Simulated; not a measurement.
# Charge states of V_S in GaS

An S vacancy (V_S) in GaS (P6₃/mmc), in a supercell of 128 atoms. The total energies were computed with PBEsol. Zero on the horizontal axis is the valence edge.

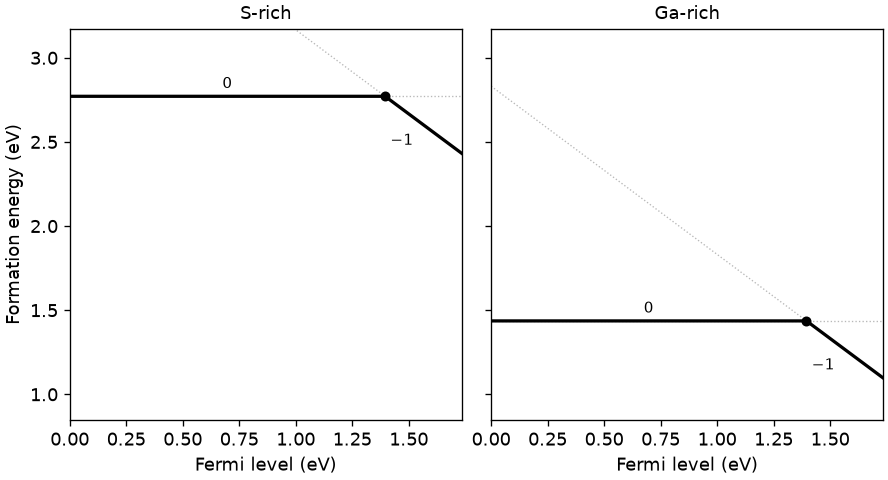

From the valence edge to the conduction edge the lowest charge state goes 0 → −1. The transition level is ε(0/−1) = 1.40 eV, counted from the valence edge. Going from S-rich to Ga-rich conditions lowers all formation energies by 1.33 eV and leaves the transition levels where they are. Dotted lines continue the other charge states. Compounds other than the host aren't considered in these limits. Charge states from +2 to −1 were run. In charge states +2 and +1 carriers would sit in a band of the host, so they are left out. Charged states carry corrections for the periodic images and the potential's zero, of up to 0.23 eV. The gap of 1.73 eV is that of PBEsol, which is as a rule too small; with a hybrid functional levels can move by several tenths of an eV too.

Wall times in the study that this comes from, which may hold more runs than are used here, on shared hosts:

| run | level | formula | atoms | charge | k-mesh | cutoff | hardware | runs | wall time |
| --- | --- | --- | --- | --- | --- | --- | --- | --- | --- |
| cell relaxation | PBEsol | GaS | 8 | 0 | 9×9×2 | 420 eV | 32 threads of Arm Neoverse V2 | 1 | 2.3 s |
| DFPT phonons | PBEsol | GaS | 8 | 0 | 8×8×2 | 420 eV | 32 threads of Arm Neoverse V2 | 1 | 22 s |
| relaxation of atoms | PBEsol | GaS | 128 | 0 | 1×1×1 | 420 eV | 1 × NVIDIA GB200 with 32 threads of Arm Neoverse V2 | 2 | 2.7 to 3.5 s each |
| SCF | PBEsol | GaS | 8 | 0 | 9×9×2 | 420 eV | 32 threads of Arm Neoverse V2 | 1 | 0.53 s |
| SCF | PBEsol | GaS | 128 | 0 | 1×1×1 | 420 eV | 1 × NVIDIA GB200 with 32 threads of Arm Neoverse V2 | 2 | 1.8 to 1.9 s each |
| relaxation of atoms | PBEsol, spin-polarised | Ga64S63 | 127 | -1 to +1 | 1×1×1 | 420 eV | 1 × NVIDIA GB200 with 32 threads of Arm Neoverse V2 | 2 | 12 to 19 s each |
| relaxation of atoms | PBEsol | Ga64S63 | 127 | 0 to +2 | 1×1×1 | 420 eV | 1 × NVIDIA GB200 with 32 threads of Arm Neoverse V2 | 2 | 7.8 to 17 s each |
| relaxation of atoms and bands | PBEsol | GaS | 8 | 0 | 4×4×1 | 420 eV | 32 threads of Arm Neoverse V2 | 1 | 3.7 s |
| SCF and fields at the nuclei, from a saved state | PBEsol, spin-polarised | Ga64S63 | 127 | -1 to +1 | 2×2×2 | 420 eV | 1 × NVIDIA GB200 with 32 threads of Arm Neoverse V2 | 2 | 21 s each |
| SCF, from a saved state | PBEsol | Ga64S63 | 127 | 0 to +2 | 2×2×2 | 420 eV | 1 × NVIDIA GB200 with 32 threads of Arm Neoverse V2 | 2 | 9.6 to 9.7 s each |
| SCF and bands | PBEsol | GaS | 8 | 0 | 8×8×2 | 420 eV | 32 threads of Arm Neoverse V2 | 1 | 2.7 s |
| place-levels (post-processing) | PBEsol | Ga64S63 | 127 | 0 | – | – | 32 threads of Arm Neoverse V2 | 1 | 0.38 s |

Each time is that of one step. Some steps read the files of earlier runs, which need not all be listed here.
